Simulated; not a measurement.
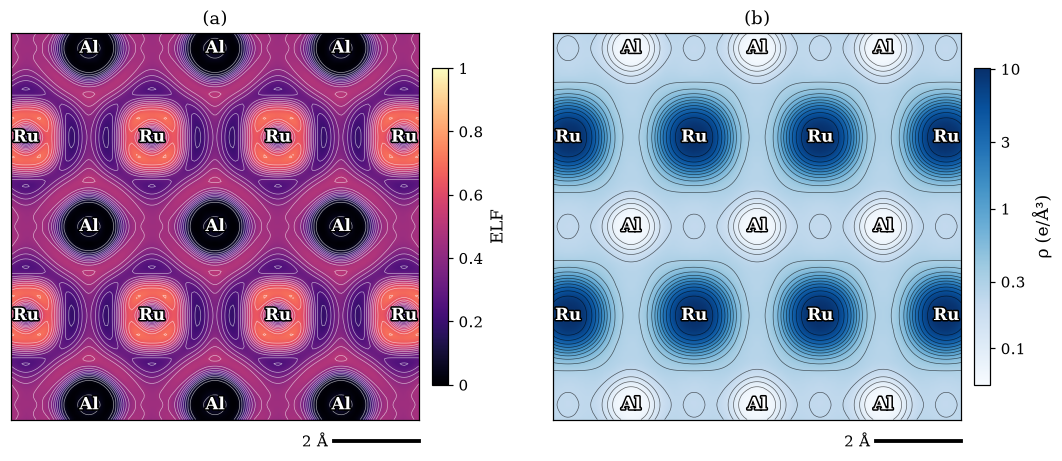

*AlRu. (a) ELF; (b) valence pseudo-density on the (11̄0) plane of the conventional cell.*

Space group Pm-3m; computed without spin polarisation.

Level of theory: DFT, r2SCAN, PAW with the program's default frozen-core files, scalar-relativistic; relaxation of cell and atoms.

Core electrons are frozen (PAW), and the valence fields are smoothed inside the atomic spheres.

Interpret the plot.

Answer. The plane passes through Al and Ru nuclei.
Al–Ru (2.58 Å): the density is about 0.36 e/Å³ at the midpoint; the ELF is about 0.35 at the midpoint.
Between the atoms the lowest density in this plane is 0.21 e/Å³.
The features right at Ru lie inside the PAW spheres, where the map follows smoothed inner orbitals and isn't to be read closely.

A run of the r2SCAN relaxation behind this (2 atoms in its input) needed 23 s of wall time on one thread of Arm Neoverse V1, with a peak memory of 0.41 GiB. The host was shared with other jobs. The program was a development build.
